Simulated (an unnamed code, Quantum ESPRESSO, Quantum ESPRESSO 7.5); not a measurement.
**Pt(100) under a row of overlayers**

Aim: how a monolayer of each of several elements shifts the work function of Pt(100).

Program: Quantum ESPRESSO 7.5. Level of theory: plane-wave DFT, PBE, GBRV ultrasoft pseudopotentials (geometry by the unnamed code with PAW datasets; geometry under PBE). Results are calculated unless marked as measured.

**Measured values to reproduce.**

For Pt (clean (100) face, which reconstructs), “Anisotropic work function of elemental crystals” (2019, arxiv:1902.07811) quotes earlier work: work function (clean (100) face, which reconstructs) 5.7 eV.

Most raw output is cut from this account.

**1. Set-up**

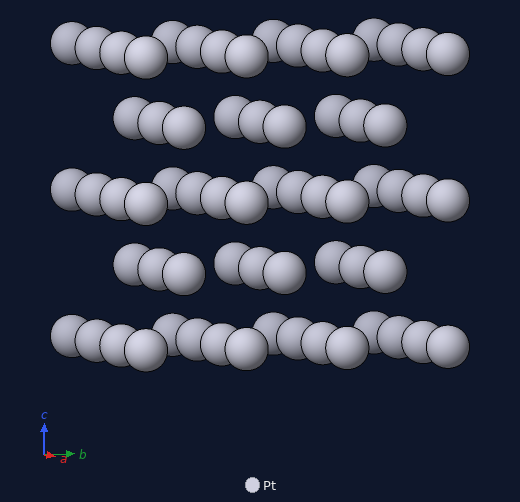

Start, viewed from the side, with the c axis up; platinum light grey. 3×3×1 cells are drawn. Some periodic images of atoms are drawn too.

The cell holds 5 atoms: 5 Pt. Its edges and angles: a = 2.772 Å, b = 2.772 Å, c = 23.840 Å, α = 90.0°, β = 90.0°, γ = 90.0°. It derives from Pt. Vacuum lies along c.

This is the clean slab. Each overlayer is one atom a surface cell, set on the hollow site and held there by symmetry.

**2. Geometry from the unnamed code, clean face**

A relaxation in the unnamed code fixes the structure of this slab for the runs on it.

Input file input.yaml:

```yaml
crystal:
  lattice:
    - [2.7718585823, 0.0, 0.0]
    - [0.0, 2.7718585823, 0.0]
    - [0.0, 0.0, 23.84]
  atoms:
    - { symbol: Pt, position: [0.0, 0.0, 0.3355704698] }
    - { symbol: Pt, position: [0.5, 0.5, 0.4177852349] }
    - { symbol: Pt, position: [0.0, 0.0, 0.5] }
    - { symbol: Pt, position: [0.5, 0.5, 0.5822147651] }
    - { symbol: Pt, position: [0.0, 0.0, 0.6644295302] }
kpoints:
  mp_grid: { grid: [10, 10, 1] }
hamiltonian:
  xc: pbe
scf:
  occupations: { method: fermi_dirac, width: 0.1 }
  convergence: { dr2_threshold: 1.0e-08 }
efield:
  axis: 3
  dipole_correction: true
  ramp_position: 0.97
  ramp_width: 0.04
relax:
  f_tol: 0.01
  constraints: [{ sites: [0, 1, 2] }]
output:
  write_potential: true
  write_density: true
  volumetric_format: npy
```

The run is started by

```sh
$ dft run input.yaml --threads 4 --pin off --max-ram 8192MiB --backend cpu --events-out ev --progress --plain --runs-dir out
```

It took 18 s on 4 threads of Arm Neoverse V2, shared host; peak memory 0.56 GiB; 69 s of CPU time.

The steps of the relaxation:

| step | energy less that of the first step (eV) | largest force component (eV/Å) |
| --- | --- | --- |
| 1 | 0.0000 | 0.2457 |
| 2 | -0.0009 | 0.1747 |
| 3 | -0.0130 | 0.0394 |
| 4 | -0.0131 | 0.0016 |

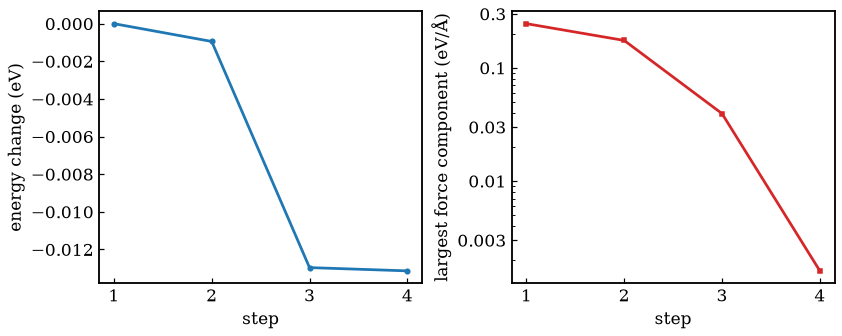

Energy and largest force along the relaxation.

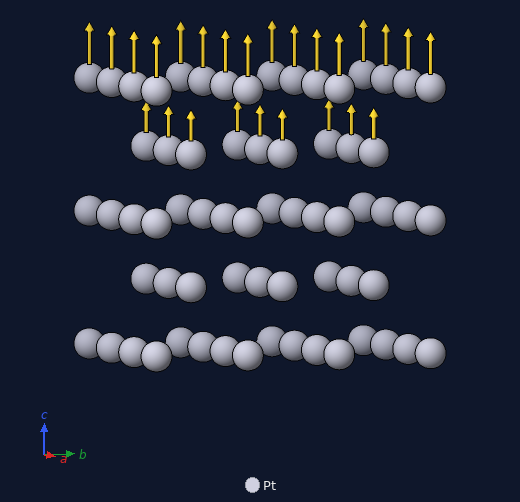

Displacements in the relaxation, exaggerated; the longest in the cell stands for 0.08 Å. 3×3×1 cells are drawn. Some periodic images of atoms are drawn too.

The atoms that moved most (Å):

| atom | dx | dy | dz | length |
| --- | --- | --- | --- | --- |
| Pt5 | 0.000 | 0.000 | 0.078 | 0.078 |
| Pt4 | 0.000 | 0.000 | 0.058 | 0.058 |

The relaxed structure:

```xyz
5
Lattice="2.7719 0.0000 0.0000 0.0000 2.7719 0.0000 0.0000 0.0000 23.8400" Properties=species:S:1:pos:R:3
Pt    0.0000    0.0000    8.0000
Pt    1.3859    1.3859    9.9600
Pt    0.0000    0.0000   11.9200
Pt    1.3859    1.3859   13.9382
Pt    0.0000    0.0000   15.9183
```

The relaxation lowers the energy by 3 meV an atom. Held were the atoms numbered 1, 2 and 3; the forces quoted are those on the free ones.

Numbers from this step:

```
free energy                     : -62613.4395 eV
energy at zero smearing         : -62613.3027 eV
smearing term TS                : 0.2736 eV
Fermi energy                    : 6.251 eV
symmetry operations             : 8
work function of the upper face : 5.691 eV
work function of the lower face : 5.673 eV
dipole along the normal         : -7.45e-4 e·Å
```

**3. Self-consistent run, clean face**

Open boundaries by another road: assume_isolated = 'esm' with bc1, the slab centred on z = 0.

Level of this step: plane-wave DFT, PBE, GBRV ultrasoft pseudopotentials (Quantum ESPRESSO 7.5).

Input file clean.esm.in:

```
&control
  prefix = 'clean.esm'
  outdir = './out'
  pseudo_dir = './pseudo'
  calculation = 'scf'
  tprnfor = .true.
/
&system
  ibrav = 0
  nat = 5
  ntyp = 1
  ecutwfc = 40
  ecutrho = 200
  occupations = 'smearing'
  smearing = 'mv'
  degauss = 0.02
  assume_isolated = 'esm'
  esm_bc = 'bc1'
/
&electrons
  conv_thr = 1e-07
  mixing_beta = 0.4
  electron_maxstep = 120
  mixing_mode = 'local-TF'
/
ATOMIC_SPECIES
  Pt  195.0840  pt_pbe_v1.4.uspp.F.UPF
CELL_PARAMETERS angstrom
  2.77185858230000 0.00000000000000 0.00000000000000
  0.00000000000000 2.77185858230000 0.00000000000000
  0.00000000000000 0.00000000000000 23.84000000000000
ATOMIC_POSITIONS crystal
  Pt  0.000000000000 0.000000000000 -0.166070926412
  Pt  0.500000000000 0.500000000000 -0.083856161312
  Pt  0.000000000000 0.000000000000 -0.001641396212
  Pt  0.500000000000 0.500000000000 0.083013413335
  Pt  -0.000000000000 0.000000000000 0.166070926412
K_POINTS automatic
  10 10 1 0 0 0
```

The run is started by

```sh
$ OMP_NUM_THREADS=1 mpirun -n 4 pw.x -nk 4 -in clean.esm.in > clean.esm.out
```

Numbers from this step:

```
free energy                                                    : -14331.4512 eV
Fermi energy                                                   : -5.705 eV
vacuum line at the lower end of the cell, over the Fermi level : 5.700 eV
vacuum line at the upper end of the cell, over the Fermi level : 5.711 eV
```

The potential energy, planar mean oscillates, so the rows of the table below give means over windows of 1.99 Å about each position, cut where the curve ends. Its maxima inside the range that stand out by 2 % of the span (Å: eV): -3.0: -2.31, -1.0: -2.65, 1.0: -1.97, 3.0: -2.04. Its minima: -4.0: -20.9, -2.0: -21.3, 0.0: -21.3, 2.0: -21.3, 4.0: -20.9.

Electrostatic potential energy of an electron; zero at the Fermi level. Potential energy, planar mean against z; means over each step:

| z (Å) | potential energy, planar mean (eV) |
| --- | --- |
| -10.93 | 5.70 |
| -8.94 | 5.70 |
| -6.95 | 5.65 |
| -4.96 | -3.19 |
| -2.96 | -12.3 |
| -0.97 | -12.5 |
| 1.02 | -11.7 |
| 3.01 | -12.0 |
| 5.00 | -2.65 |
| 6.99 | 5.67 |
| 8.98 | 5.71 |
| 10.96 | 5.71 |

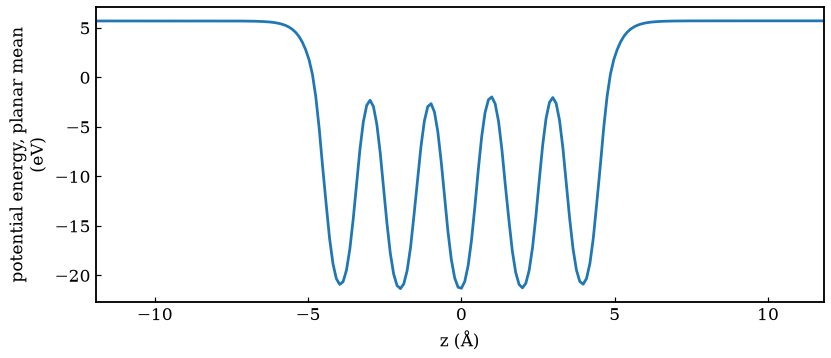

Potential energy, planar mean, plotted against z.

The vacuum levels are read from the outermost 0.7 Å of the cell on either side.

The run needed 26 iterations to bring the estimated error under 1e-07 Ry; the largest force on any atom, held or free, is 0.38 eV/Å.

Inside the slab this potential holds the local part of the pseudopotentials, which can be repulsive at the nuclei; only its value in the vacuum has a meaning of its own.

**4. Projected density of states, clean face**

Projections on atomic orbitals tell which layers and orbitals hold the states near the zero of energy.

Input file clean.pdos.in:

```
&projwfc
  prefix = 'clean.esm'
  outdir = './out'
  filpdos = 'clean.pdos'
  Emin = -13.705
  Emax = -1.705
  DeltaE = 0.1
  ngauss = 0
  degauss = 0.01
/
```

The run is started by

```sh
$ OMP_NUM_THREADS=1 mpirun -n 4 projwfc.x -in clean.pdos.in > clean.pdos.out
```

Hardware: 4 MPI ranks.

Numbers from this step:

| Property | Result |
| --- | --- |
| spilling of the projection | 7.00e-4 |

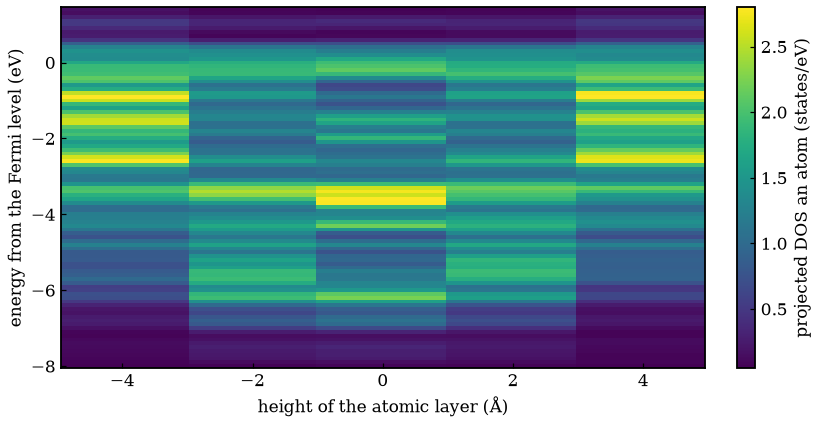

Projected DOS an atom over height of the atomic layer and energy from the Fermi level. Columns are the atomic layers from the bottom up.

The atomic orbitals miss 0.1 % of the occupied states; for empty states the projections can miss much more.

**5. Geometry from the unnamed code, Cu overlayer**

Level of this step: plane-wave DFT, PBE, unnamed-code PAW (unnamed code).

System of this step: Pt(100), 5 layers, one monolayer of Cu on hollow sites. The cell holds 6 atoms: 5 Pt and 1 Cu. Its edges and angles: a = 2.772 Å, b = 2.772 Å, c = 26.840 Å, α = 90.0°, β = 90.0°, γ = 90.0°. It derives from Pt. Vacuum lies along c.

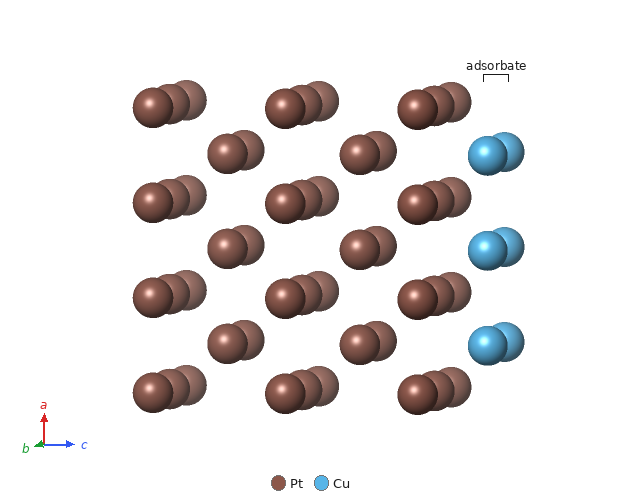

The cell of this step (platinum brown, copper blue). 3×2×1 cells are drawn. Some periodic images of atoms are drawn too.

input.yaml, the sections that differ from step 2:

```yaml
crystal:
  lattice:
    - [2.7718585823, 0.0, 0.0]
    - [0.0, 2.7718585823, 0.0]
    - [0.0, 0.0, 26.84]
  atoms:
    - { symbol: Pt, position: [0.0, 0.0, 0.3092399404] }
    - { symbol: Pt, position: [0.5, 0.5, 0.3822652757] }
    - { symbol: Pt, position: [0.0, 0.0, 0.455290611] }
    - { symbol: Pt, position: [0.5, 0.5, 0.5283159463] }
    - { symbol: Pt, position: [0.0, 0.0, 0.6013412817] }
    - { symbol: Cu, position: [0.5, 0.5, 0.6694405941] }
# kpoints, hamiltonian, scf, efield, relax, output: as in step 2
```

The run is started by

```sh
$ dft run input.yaml --threads 4 --pin off --max-ram 8192MiB --backend cpu --events-out ev --progress --plain --runs-dir out
```

Elapsed: 23 s, on 4 threads; peak memory 0.67 GiB.

Relaxation path:

| step | energy less that of the first step (eV) | largest force component (eV/Å) |
| --- | --- | --- |
| 1 | 0.0000 | 1.0195 |
| 2 | -0.0585 | 0.1824 |
| 3 | -0.0630 | 0.0320 |
| 4 | -0.0631 | 0.0015 |

Forces are held to the 8 operations that the run works with; a distortion that breaks them can't arise in this run.

The atoms that moved most (Å):

| atom | dx | dy | dz | length |
| --- | --- | --- | --- | --- |
| Pt5 | 0.000 | 0.000 | 0.149 | 0.149 |
| Pt4 | 0.000 | 0.000 | 0.066 | 0.066 |
| Cu6 | 0.000 | 0.000 | 0.042 | 0.042 |

Final coordinates:

```xyz
6
Lattice="2.7719 0.0000 0.0000 0.0000 2.7719 0.0000 0.0000 0.0000 26.8400" Properties=species:S:1:pos:R:3
Pt    0.0000    0.0000    8.3000
Pt    1.3859    1.3859   10.2600
Pt    0.0000    0.0000   12.2200
Pt    1.3859    1.3859   14.2465
Pt    0.0000    0.0000   16.2886
Cu    1.3859    1.3859   18.0102
```

The relaxation lowers the energy by 11 meV an atom. Held were the atoms numbered 1, 2 and 3; the forces quoted are those on the free ones.

Read from the output:

* free energy: -69238.9173 eV
* energy at zero smearing: -69238.7761 eV
* smearing term TS: 0.2823 eV
* Fermi energy: 6.599 eV
* work function of the upper face: 4.380 eV
* work function of the lower face: 5.632 eV
* dipole along the normal: 0.05315 e·Å

**6. Self-consistent run, Cu overlayer**

Level of this step: plane-wave DFT, PBE, GBRV ultrasoft pseudopotentials (Quantum ESPRESSO 7.5).

Input file Cu.esm.in:

```
&control
  prefix = 'Cu.esm'
  outdir = './out'
  pseudo_dir = './pseudo'
  calculation = 'scf'
  tprnfor = .true.
/
&system
  ibrav = 0
  nat = 6
  ntyp = 2
  ecutwfc = 40
  ecutrho = 200
  occupations = 'smearing'
  smearing = 'mv'
  degauss = 0.02
  assume_isolated = 'esm'
  esm_bc = 'bc1'
/
&electrons
  conv_thr = 1e-07
  mixing_beta = 0.4
  electron_maxstep = 120
  mixing_mode = 'local-TF'
/
ATOMIC_SPECIES
  Pt  195.0840  pt_pbe_v1.4.uspp.F.UPF
  Cu  63.5460  cu_pbe_v1.2.uspp.F.UPF
CELL_PARAMETERS angstrom
  2.77185858230000 0.00000000000000 0.00000000000000
  0.00000000000000 2.77185858230000 0.00000000000000
  0.00000000000000 0.00000000000000 26.84000000000000
ATOMIC_POSITIONS crystal
  Pt  0.000000000000 0.000000000000 -0.180890929427
  Pt  0.500000000000 0.500000000000 -0.107865594127
  Pt  0.000000000000 0.000000000000 -0.034840258827
  Pt  0.500000000000 0.500000000000 0.040662325172
  Pt  0.000000000000 0.000000000000 0.116748528153
  Cu  0.500000000000 0.500000000000 0.180890929427
K_POINTS automatic
  10 10 1 0 0 0
```

The run is started by

```sh
$ OMP_NUM_THREADS=1 mpirun -n 4 pw.x -nk 4 -in Cu.esm.in > Cu.esm.out
```

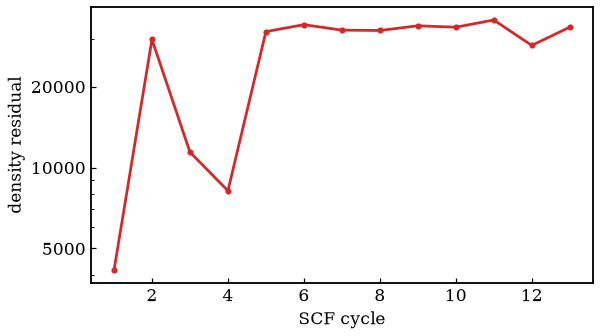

Residual by cycle in this run.

The run ended with an error.

After 13 cycles the residual stands at 33293.

The message is a late symptom: the SCF loop had diverged, with an estimated accuracy of 3.33e+04 Ry in its last cycle.

**7. Relaxation with the unnamed code, Ag overlayer**

Level of this step: plane-wave DFT, PBE, unnamed-code PAW (unnamed code).

System of this step: Pt(100), 5 layers, one monolayer of Ag on hollow sites. The cell holds 6 atoms: 5 Pt and 1 Ag. Cell: a = 2.772 Å, b = 2.772 Å, c = 26.840 Å, α = 90.0°, β = 90.0°, γ = 90.0°. It derives from Pt. Vacuum lies along c.

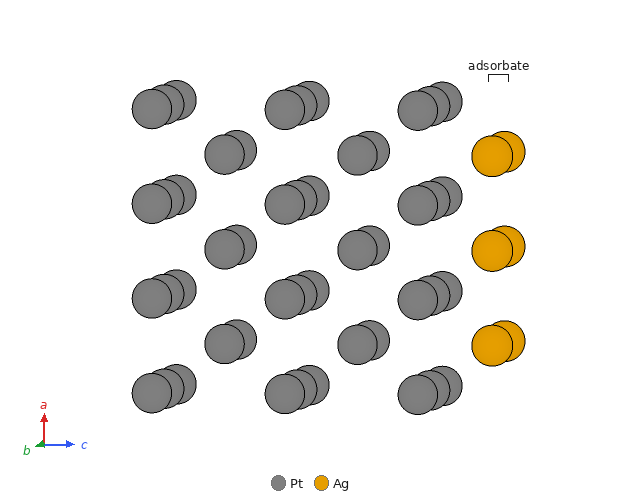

The cell of this step (platinum grey, silver orange). 3×2×1 cells are drawn. Some periodic images of atoms are drawn too.

input.yaml is the input of step 5 with these lines changed:

```diff
@@ -11,3 +11,3 @@
     - { symbol: Pt, position: [0.0, 0.0, 0.6013412817] }
-    - { symbol: Cu, position: [0.5, 0.5, 0.6694405941] }
+    - { symbol: Ag, position: [0.5, 0.5, 0.6763628503] }
 kpoints:
```

The run is started by

```sh
$ dft run input.yaml --threads 4 --pin off --max-ram 8192MiB --backend cpu --events-out ev --progress --plain --runs-dir out
```

The job ended after 22 s (4 threads; peak memory 0.67 GiB; 84 s of CPU time).

Relaxation path:

| step | energy less that of the first step (eV) | largest force component (eV/Å) |
| --- | --- | --- |
| 1 | 0.0000 | 0.5498 |
| 2 | -0.0527 | 0.1730 |
| 3 | -0.0577 | 0.0206 |
| 4 | -0.0577 | 0.0004 |

Forces are held to the 8 operations that the run works with; a distortion that breaks them can't arise in this run.

The atoms that moved most (Å):

| atom | dx | dy | dz | length |
| --- | --- | --- | --- | --- |
| Ag6 | 0.000 | 0.000 | 0.231 | 0.231 |
| Pt5 | 0.000 | 0.000 | 0.130 | 0.130 |
| Pt4 | 0.000 | 0.000 | 0.067 | 0.067 |

Final coordinates:

```cif
data_structure
_symmetry_space_group_name_H-M 'P 1'
_symmetry_Int_Tables_number 1
_cell_length_a 2.7719
_cell_length_b 2.7719
_cell_length_c 26.8400
_cell_angle_alpha 90.000
_cell_angle_beta 90.000
_cell_angle_gamma 90.000
_cell_volume 206.22
loop_
_atom_site_label
_atom_site_type_symbol
_atom_site_fract_x
_atom_site_fract_y
_atom_site_fract_z
_atom_site_occupancy
Pt1 Pt 0.00000 0.00000 0.30924 1
Pt2 Pt 0.50000 0.50000 0.38227 1
Pt3 Pt 0.00000 0.00000 0.45529 1
Pt4 Pt 0.50000 0.50000 0.53082 1
Pt5 Pt 0.00000 0.00000 0.60620 1
Ag6 Ag 0.50000 0.50000 0.68499 1
```

The relaxation lowers the energy by 10 meV an atom. Held were the atoms numbered 1, 2 and 3; the forces quoted are those on the free ones.

Read from the output:

```
free energy                     : -70204.4027 eV
energy at zero smearing         : -70204.2675 eV
smearing term TS                : 0.2704 eV
Fermi energy                    : 7.145 eV
work function of the upper face : 4.449 eV
work function of the lower face : 5.637 eV
dipole along the normal         : 0.05042 e·Å
```

**8. Ground state, Ag overlayer**

Level of this step: plane-wave DFT, PBE, GBRV ultrasoft pseudopotentials (Quantum ESPRESSO 7.5).

Input file Ag.esm.in:

```
&control
  prefix = 'Ag.esm'
  outdir = './out'
  pseudo_dir = './pseudo'
  calculation = 'scf'
  tprnfor = .true.
/
&system
  ibrav = 0
  nat = 6
  ntyp = 2
  ecutwfc = 40
  ecutrho = 200
  occupations = 'smearing'
  smearing = 'mv'
  degauss = 0.02
  assume_isolated = 'esm'
  esm_bc = 'bc1'
/
&electrons
  conv_thr = 1e-07
  mixing_beta = 0.4
  electron_maxstep = 120
  mixing_mode = 'local-TF'
/
ATOMIC_SPECIES
  Pt  195.0840  pt_pbe_v1.4.uspp.F.UPF
  Ag  107.8682  ag_pbe_v1.4.uspp.F.UPF
CELL_PARAMETERS angstrom
  2.77185858230000 0.00000000000000 0.00000000000000
  0.00000000000000 2.77185858230000 0.00000000000000
  0.00000000000000 0.00000000000000 26.84000000000000
ATOMIC_POSITIONS crystal
  Pt  0.000000000000 0.000000000000 -0.187874021008
  Pt  0.500000000000 0.500000000000 -0.114848685708
  Pt  0.000000000000 0.000000000000 -0.041823350408
  Pt  0.500000000000 0.500000000000 0.033704197298
  Pt  0.000000000000 0.000000000000 0.109087741833
  Ag  0.500000000000 0.500000000000 0.187874021008
K_POINTS automatic
  10 10 1 0 0 0
```

The run is started by

```sh
$ OMP_NUM_THREADS=1 mpirun -n 4 pw.x -nk 4 -in Ag.esm.in > Ag.esm.out
```

Hardware: 4 MPI ranks.

This step gave:

- free energy: -18354.0089 eV
- Fermi energy: -5.054 eV
- vacuum line at the lower end of the cell, over the Fermi level: 5.655 eV
- vacuum line at the upper end of the cell, over the Fermi level: 4.454 eV

The potential energy, planar mean oscillates, so the rows of the table below give means over windows of 2.01 Å about each position, cut where the curve ends. Its maxima inside the range that stand out by 2 % of the span (Å: eV): -4.0: -2.41, -2.1: -2.65, -0.1: -1.83, 1.9: -1.74, 4.0: -0.399. Its minima: -5.0: -20.9, -3.1: -21.3, -1.1: -21.3, 0.9: -21.3, 2.9: -21.0, 5.0: -20.8.

Electrostatic potential energy of an electron; zero at the Fermi level. Table of potential energy, planar mean by z; means over each step:

| z (Å) | potential energy, planar mean (eV) |
| --- | --- |
| -12.41 | 5.66 |
| -10.40 | 5.66 |
| -8.39 | 5.64 |
| -6.38 | 1.04 |
| -4.38 | -12.2 |
| -2.37 | -12.6 |
| -0.36 | -11.7 |
| 1.65 | -11.6 |
| 3.66 | -9.84 |
| 5.67 | -7.00 |
| 7.68 | 4.33 |
| 9.70 | 4.45 |
| 11.70 | 4.45 |

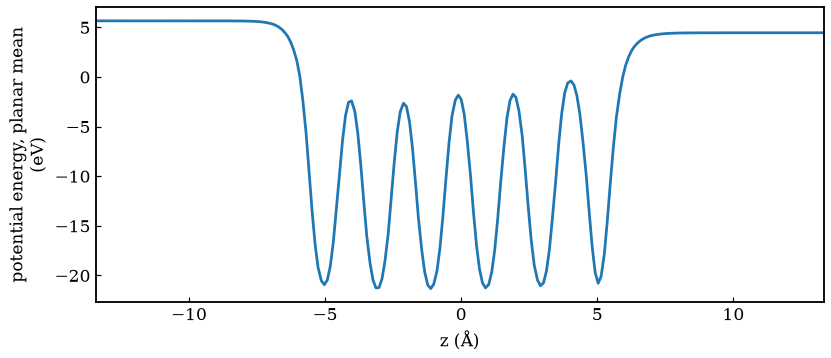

Potential energy, planar mean, plotted against z.

The covered face stands at 4.45 eV against 5.71 eV when clean.

Inside the slab this potential holds the local part of the pseudopotentials, which can be repulsive at the nuclei; only its value in the vacuum has a meaning of its own.

**9. Projections on atomic orbitals, Ag overlayer**

Input file Ag.pdos.in:

```
&projwfc
  prefix = 'Ag.esm'
  outdir = './out'
  filpdos = 'Ag.pdos'
  Emin = -13.055
  Emax = -1.054
  DeltaE = 0.1
  ngauss = 0
  degauss = 0.01
/
```

The run is started by

```sh
$ OMP_NUM_THREADS=1 mpirun -n 4 projwfc.x -in Ag.pdos.in > Ag.pdos.out
```

This step gave:

```
spilling of the projection : 5.00e-4
```

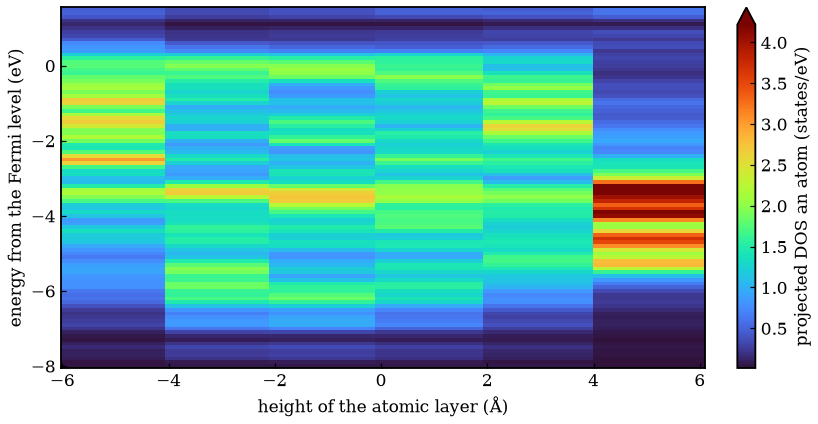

Projected DOS an atom over height of the atomic layer and energy from the Fermi level. Columns are the atomic layers from the bottom up.

The atomic orbitals miss 0.1 % of the occupied states; for empty states the projections can miss much more.

(Continued in part 2 of 2.)

[Logs are printed without paths, hosts, clocks, repeated set-up lines and the standing remarks that a program may print on its own settings, such as how far it seeks lower states.]

[Hosts, paths, dates, database ids (printed as entryN), source tags and the programs' standing remarks are cut or masked in the printed files.]

[Maps of the electrostatic potential energy from the unnamed code leave out the sawtooth potential of an applied field or a dipole correction, so their vacuum need not be flat; planar profiles and work functions include it.]
